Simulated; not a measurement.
# VS₂: magnetic order against temperature

VS₂, trigonal, space group R3̄m (No. 166), with a = 3.269 Å and c = 18.424 Å. Classical Heisenberg spins (512 of them), simulated by Monte Carlo with exchange couplings computed with PBEsol with a Hubbard term (U − J = 3.2 eV on V, a chosen value on which the result depends).

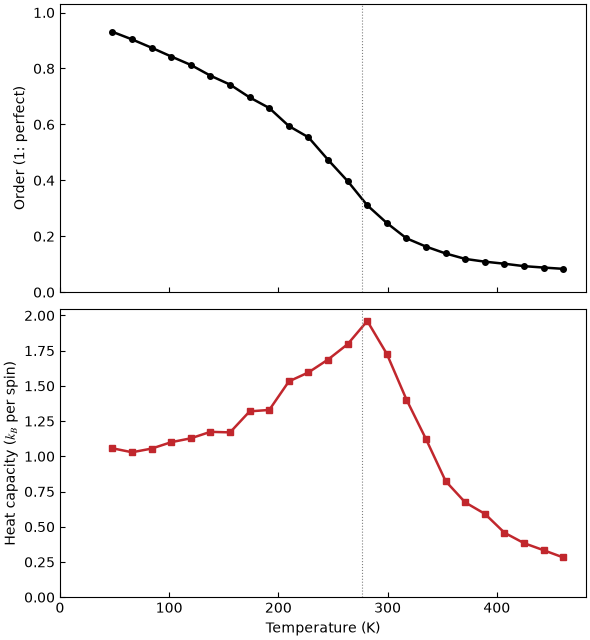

The heat capacity peaks near 277 K, where the ferromagnetic order breaks down; the grid of temperatures makes this uncertain by some 18 K. Mean-field theory with the same couplings puts the transition at 398 K, about 40 % higher, because it leaves out the fluctuations of neighbouring spins. Couplings and temperature belong to the order that was computed; the real material may order differently. Above the peak a little order remains because the simulated piece of crystal is finite, and the scatter of the points is statistical. Towards low temperature the heat capacity tends to one k_B per spin, not to zero: the spins are classical vectors.

Whether VS₂ takes this structure at room conditions isn't tested here.

Run time: 2 min on 4 threads of Intel Xeon Platinum 8375C at 2.90GHz (Ice Lake), shared host (SCF, exchange couplings and bands, from a saved state, PBEsol+U, spin-polarised, VS2, 3 atoms, k-mesh 10×10×10, cutoff 420 eV). The earlier runs whose files it reads are not counted.
